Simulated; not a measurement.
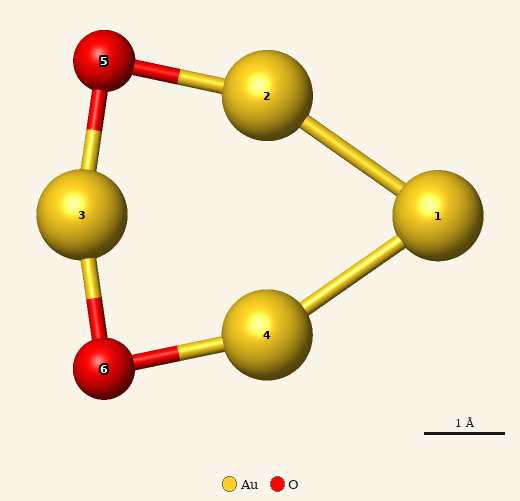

The input geometry (ball-and-stick view, seen on its broad side; atoms are numbered from 1 in the order of the input). Sticks mark near contacts.

## Au4O2 (charge −1): single-point calculation

System: Au4O2, charge −1, multiplicity 2.
Method: UKS PBE-D4/def2-SVP.

The geometry comes from this level: r2SCAN-D4/def2-SVPD.

## Input
```yaml
crystal:
  periodic: [false, false, false]
  atoms:
    - {symbol: Au, position_ang: [1.735783, -2.221918, 0.480310]}
    - {symbol: Au, position_ang: [-0.624586, -1.193048, 0.991098]}
    - {symbol: Au, position_ang: [-0.979800, 1.254428, -0.271113]}
    - {symbol: Au, position_ang: [1.491051, 0.083690, -0.750673]}
    - {symbol: O, position_ang: [-2.171286, 0.217630, 0.894820]}
    - {symbol: O, position_ang: [0.548837, 1.859218, -1.344442]}
basis:
  gaussian: {orbitals: def2-SVP, initial_orbitals: start.molden}
total_charge: -1
magnetization: {spin_polarized: true, initial_magnetization: 1}
hamiltonian: {xc: pbe, dispersion: d4}
output: {orbitals: {seedname: orbitals}}
```

Hardware: 4 threads of Arm Neoverse V1, 23 GiB of memory available, shared host.

Run as:
```bash
dft run in.yaml --threads 4 --pin off --events-out ev --progress --plain --max-ram 4787MiB
```

## What the program printed
```
Functional definition: PBE
  name "PBE"
  cite "Perdew, Burke & Ernzerhof, Phys. Rev. Lett. 77, 3865 (1996) doi:10.1103/PhysRevLett.77.3865"
  parent pbe
  parameter kappa = 0.804
  parameter beta = 0.06672455060314922
  exchange = pbe_x(kappa = kappa, mu = beta*pi^2/3)
  correlation = pbe_c(beta = beta)
1566 factors; their error is unknown
mean field evaluation 1: about -18816.9397 eV, gradient 3.6e2 eV
mean field evaluation 2: about -18838.1590 eV, gradient 3.1e1 eV
mean field evaluation 4: about -18860.3476 eV, gradient 1.2e1 eV
mean field evaluation 8: about -18867.8592 eV, gradient 3.3e-2 eV
mean field evaluation 16: about -18826.6625 eV, gradient 8.3e1 eV
mean field evaluation 32: about -18867.8301 eV, gradient 1.3e-3 eV
mean field evaluation 64: about -18867.8180 eV, gradient 1.5e0 eV
mean field evaluation 96: about -18866.8623 eV, gradient 3.4e0 eV
mean field -18867.83014552 eV, -693.3799687732 hartree, gradient 1.2e-5 eV, S^2 0.759834; 7 other end points of the search recorded, 0 dependent functions left out
reference -18867.83018809 eV, -693.3799703375 hartree; 47, 46 occupied and 109, 110 virtual orbitals, 1566 factors
Total energy: -18868.22370061 eV, -693.3944316560 hartree
```

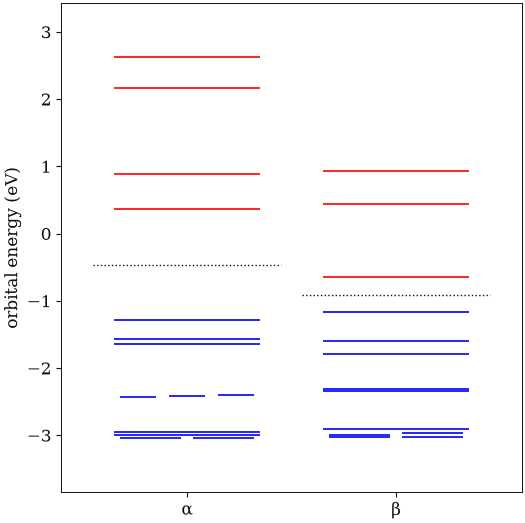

Orbital energies near the frontier for α and β spins; the dotted line parts filled from empty levels, and levels within 0.02 eV of each other stand side by side. α: highest filled −1.29 eV, lowest empty 0.36 eV, 1.65 eV apart; β: highest filled −1.17 eV, lowest empty −0.65 eV, 0.52 eV apart.

## Key numbers

- outcome: converged
- total energy: −18868.2237 eV
- mean-field energy: −18867.8302 eV
- dispersion energy: −0.3935 eV
- ⟨S²⟩: 0.760
- SCF solution under orbital rotations: stable
- HOMO (either spin): −1.17 eV
- LUMO (either spin): −0.65 eV
- wall time: 27 s (CPU time 1.7 min)
- peak memory: 0.54 GiB
